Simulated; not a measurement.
# Dielectric function of BeSe

BeSe in the cubic space group F4̄3m; a = 5.070 Å. The program computed the response with PBE, from independent transitions between the bands, on a mesh of 10 × 10 × 10 k-points, with Gaussian lines of 0.25 eV full width.

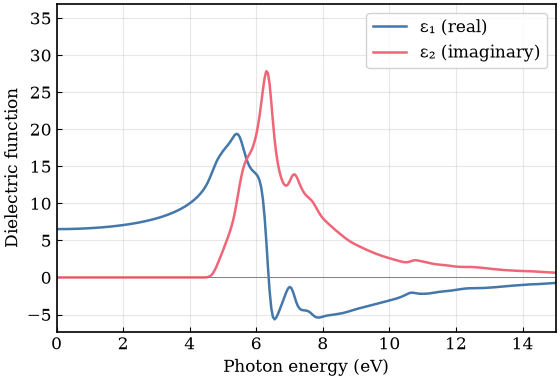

**What refractive index does the plot give for light well below the gap?** √6.52 = 2.55.

**At which photon energy is ε₂ largest?** At 6.3 eV.

Small bumps, above all near the onset, can be left over from the k-mesh. Excitons are missing, so measured absorption is stronger near its onset. Local fields are left out too. The smallest gap of all, 2.54 eV on the mesh, is indirect; the weak absorption that sets in there needs phonons and is missing here. PBE as a rule gives too small gaps, so direct absorption probably starts at a higher energy in the real crystal.

Run time: 6.6 s on 4 threads of Arm Neoverse V1, shared host (SCF and optical response, PBE, BeSe, 2 atoms, k-mesh 8×8×8, cutoff 420 eV, dense mesh 10×10×10).
